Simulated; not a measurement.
**Run report: ZrOs, single-point calculation**

System: ZrOs (P4mm, 2 atoms in the cell).
Method: DFT PBEsol, scalar-relativistic, plane waves, PAW, no spin polarisation.

The structure derives from an entry of the Crystallography Open Database. It belongs to a series of runs on one base structure; here: atom 1 (Zr) moved by (-0.300, +0.000) A along x and z. Figures and captions count atoms from 1; the log counts them from 0 in places.

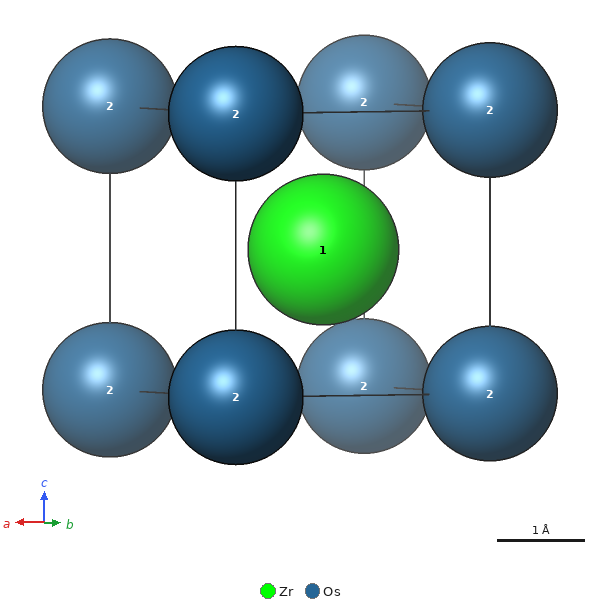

Fig. 1: The input geometry (spheres-only view of the cell of the calculation, seen at an oblique angle; atoms are numbered from 1 in the order of the input). An atom can appear more than once, as a periodic image.

The input
```yaml
crystal:
  lattice:
    - [3.263, 0.0, 0.0]
    - [0.0, 3.263, 0.0]
    - [0.0, 0.0, 3.263]
  atoms:
    - { symbol: Zr, position: [0.4080600674, 0.5, 0.5] }
    - { symbol: Os, position: [0.0, 0.0, 0.0] }
basis:
  ecutwfc: 420
kpoints:
  mp_grid: { grid: [14, 14, 14] }
hamiltonian:
  xc: pbesol
scf:
  occupations: { method: gaussian, width: 0.15 }
output:
  forces: true
  stress: true
  eigenvalues: true
  write_density: true
  write_potential: true
  elf: true
  volumetric_format: npy
```

Hardware: 1 thread of Arm Neoverse V1, 24 GiB of memory available, shared host.

Run as:
```bash
dft run input.yaml --threads 1 --pin off --max-ram 2560MiB --backend cpu --events-out ev --progress --plain --runs-dir out
```

What the program printed
```
Engine: dft, aarch64-unknown-linux-gnu
Pseudopotentials: kind: paw
Pseudopotential: Zr, paw, valence charge 12, recommended cutoff 420 eV (normal), Zr.paw
Pseudopotential: Os, paw, valence charge 16, recommended cutoff 420 eV (normal), Os.paw
Functional definition: PBEsol
  exchange = pbesol_x
  correlation = pbesol_c
Crystal: 2 atoms, lattice volume = 34.742 Å³
Basis set: ecut = 420 eV, 691 PW (Γ), exchange–correlation on 48×48×48 points (8 copies of the dense FFT grid, shifted against one another)
Bands: 18, of which v1, the nominal top of the filled ones, is band 14 counted from 1 (13 counted from 0)
Symmetry: 8 space group operations
Space group: P4mm (ITA 99), of the structure as read, at distance tolerance 3.3e-5 Å
k-points: 288 of 2744 (time reversal used)
Non-local potential: Zr, projectors of the file, l = 0: 3, l = 1: 2, l = 2: 2, l = 3: 2
Non-local potential: Os, projectors of the file, l = 0: 3, l = 1: 2, l = 2: 2, l = 3: 1
PAW form: soft (Blöchl's): semilocal exchange-correlation on the pseudo side does not see the compensation charge
PAW frozen core: Zr, regenerated for the run's functional, and the local potential with it (the file was generated under x = pbe(κ = 0.804, μ = 0.2195149727645171), c = pbe(β = 0.06672455060314922))
PAW frozen core: Os, regenerated for the run's functional, and the local potential with it (the file was generated under x = pbe(κ = 0.804, μ = 0.2195149727645171), c = pbe(β = 0.06672455060314922))
PAW one-centre angular grid: Zr, 590 points (default); XC on 64 Gauss nodes
PAW one-centre angular grid: Os, 590 points (default); XC on 64 Gauss nodes
Initial density: superposition of atomic densities (neutral atoms: chi_scale 0, normalization atom), corrected by the library's trained network
Initial wavefunctions: pseudopotential atomic-orbital guess
Functional: x = pbesol(κ = 0.804, μ = 0.12345679012345678), c = pbesol(β = 0.046)
SCF iter   1: F=—  HF=-15380.418313 eV  |F-HF|=—  |Δ(HF+E_count)|=         —  Δρ=4.41e-3  dr2=4.36e-3  ethr=1.77e-3  ⟨swp⟩=4.0  Hψ=20804  notcnv=0
preconditioner: auto → none  [metal: Δε(μ)=0.025 eV  Ē_g=5.297 eV  σ=0.150 eV  W_gap=0.09  n_scr=6 (ndim 8)  ℏωp=21.8 eV  f_vac=0.000  D(μ)=0.61/eV (n_scr^D=0)  sad-step TF]
SCF iter   2: F=—  HF=-15380.418340 eV  |F-HF|=—  |Δ(HF+E_count)|=   2.78e-5  Δρ=2.61e-3  dr2=1.97e-3  ethr=1.56e-5  ⟨swp⟩=2.1  Hψ=8394  notcnv=0
SCF iter   3: F=—  HF=-15380.417832 eV  |F-HF|=—  |Δ(HF+E_count)|=   5.08e-4  Δρ=2.82e-4  dr2=3.25e-5  ethr=7.03e-6  ⟨swp⟩=2.1  Hψ=6989  notcnv=0
SCF iter   4: F=—  HF=-15380.417821 eV  |F-HF|=—  |Δ(HF+E_count)|=   1.06e-5  Δρ=1.16e-4  dr2=7.46e-6  ethr=1.16e-7  ⟨swp⟩=2.0  Hψ=8480  notcnv=0
SCF iter   5: F=—  HF=-15380.417820 eV  |F-HF|=—  |Δ(HF+E_count)|=   1.94e-6  Δρ=4.69e-5  dr2=9.60e-7  ethr=2.67e-8  ⟨swp⟩=2.0  Hψ=6891  notcnv=0
SCF iter   6: F=-15380.417819 eV  HF=-15380.417819 eV  |F-HF|=5.96e-8  |Δ(HF+E_count)|=   2.49e-7  Δρ=1.23e-5  dr2=7.96e-8  ethr=3.57e-10  ⟨swp⟩=6.0  Hψ=30622  notcnv=0
SCF 1 converged in 6 iterations: F = -15380.417819 eV  dr2 = 7.96e-8
  greatest PAW one-centre occupation: 1.000 electrons in one spin orbital (limit 2), on the Os atom at site 1 (counted from 0), in its partial waves of l = 0
SCF converged after 6 iterations
Free energy (F): -15380.417819 eV
Harris-Foulkes:  -15380.417819 eV  (|F-HF|=5.96e-8)
Internal energy: -15380.410795 eV  (E = F + TS)
E sigma→0 (E₀):  -15380.414307 eV
Entropy (-TS):   -0.007024 eV (-3.512 meV/atom)
Fermi energy:    19.863587 eV
--- Per-component energies (eV) ---
  E_band       = -186.442309
  E_kinetic    = 900.419084
  E_local      = -1575.178017  (includes V_loc(G=0)·N_el)
  E_nonlocal   = 82.324537
  E_hartree    = 587.985905
  E_xc         = -427.189111
  E_vxc        = -476.048155  (∫ρ·V_xc dr)
  E_paw        = -11780.131726  (= ΣΔE_a)
  E_vpaw       = -293.925237  (= ΣTr[D̂ρ^β])
  E_aug_tail   = -0.000042  (compensation charges beyond the density's cutoff)
  E_ewald      = -3169.055080
  E_core_change = 0.413653  (= ΣΔE_core)
  E_smearing   = -0.007024  (= −TS)
  E_closure    = 0.000000  (closes the sum)
  Σ components = -15380.417819   (vs F -15380.417819, Δ=0.00e0)
--- Forces (eV/Å), atoms counted from 1 ---
  atom   1  Zr     2.10784113     0.00000000     0.00000000
  atom   2  Os    -2.10810542    -0.00000000     0.00000000
  max |Σ_I F_I| component: 2.64e-4 eV/Å
--- Stress (GPa, compression-positive) ---
        0.211355      -0.000000       0.000000
        0.000000       4.121829       0.000000
        0.000000       0.000000       4.121829
  P = ⅓ Tr σ = 2.8183 GPa (28.183 kbar)
--- Band table (eV; the first three rows and the last of 288) ---
  k-point 0: bands = ["-66.1788", "-28.8712", "-25.6026", "-25.6026", "-25.5689", "-6.7999", "-6.7638", "-6.7638", "11.7760", "14.2946", "14.7328", "17.7929", "18.3089", "18.3089", "20.9893", "22.1377", "24.4106", "24.4106"]
  k-point 1: bands = ["-66.1787", "-28.8706", "-25.6047", "-25.6021", "-25.5685", "-6.7986", "-6.7914", "-6.7637", "11.8895", "14.3782", "14.7772", "17.7747", "18.2909", "18.3329", "20.8669", "22.1266", "24.3209", "24.3875"]
  k-point 2: bands = ["-66.1783", "-28.8690", "-25.6101", "-25.6007", "-25.5676", "-6.8692", "-6.7936", "-6.7633", "12.2209", "14.6028", "14.9209", "17.7330", "18.2319", "18.3946", "20.5223", "22.1599", "23.8087", "24.0080"]
  k-point 287: bands = ["-66.1719", "-28.7429", "-25.6700", "-25.6700", "-25.6413", "-7.2036", "-7.1677", "-7.1677", "16.6737", "16.6737", "16.8796", "17.5719", "17.8701", "17.8701", "20.2406", "20.2667", "23.5241", "24.9271"]
```

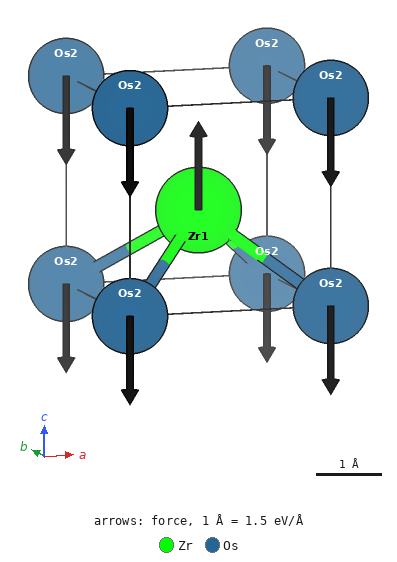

Fig. 2: Forces on the atoms as black arrows (ball-and-stick view of the cell of the calculation, set on other vectors, seen slightly off an axis; atoms are numbered from 1 in the order of the input). The largest act on Os2 (2.11 eV/Å); Zr1 (2.11 eV/Å). The geometry is not a stationary point of this energy.

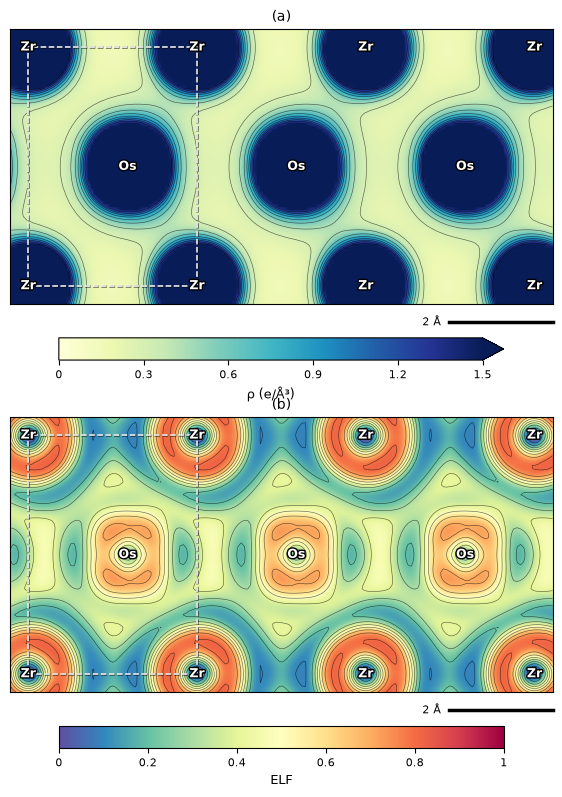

Fig. 3: (a) valence electron density; (b) electron localisation function on the (110) plane of the conventional cell. Zr–Os (2.66 Å): the density is about 0.44 e/Å³ at the midpoint; the ELF is about 0.30 at the midpoint; no shared electron pair. Away from the nuclei the density in this plane falls to 0.16 e/Å³ at its lowest. The strong features right at Zr and Os lie inside the PAW spheres (semicore, d or f shells) and say nothing about bonding. The fields are those of the smooth PAW valence density.

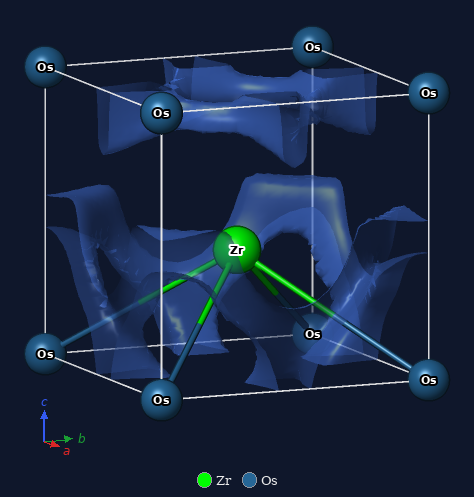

Fig. 4: Isosurface of the electron localisation function at 0.4 (blue), seen slightly off an axis. Only the valence region is drawn (cores and ρ < 0.01 e/Å³ removed). Sticks mark near contacts. The outline is the cell set on symmetry axes. The ELF exceeds this value in sheets that run through the cell in two directions, counted in one cell of 2 atoms. Profiles from the grid: Zr–Os (2.66 Å): the ELF is about 0.30 at the midpoint; no localised pair between them.

Results in brief

```json
{"quantity": "outcome", "value": "converged"}
{"quantity": "space group (tolerance 0.01 Å)", "value": "P4mm (99)"}
{"quantity": "electrons treated", "value": "28"}
{"quantity": "free energy", "value": "−15380.4178 eV"}
{"quantity": "Fermi energy", "value": "19.864 eV"}
{"quantity": "gap on the k-point mesh", "value": "none (metallic)"}
{"quantity": "pressure", "value": "2.82 GPa"}
{"quantity": "largest force (length of the vector)", "value": "2.108 eV/Å"}
{"quantity": "wall time", "value": "21 s"}
{"quantity": "peak memory", "value": "0.45 GiB"}
```

Spin–orbit coupling is left out, which matters for Os.
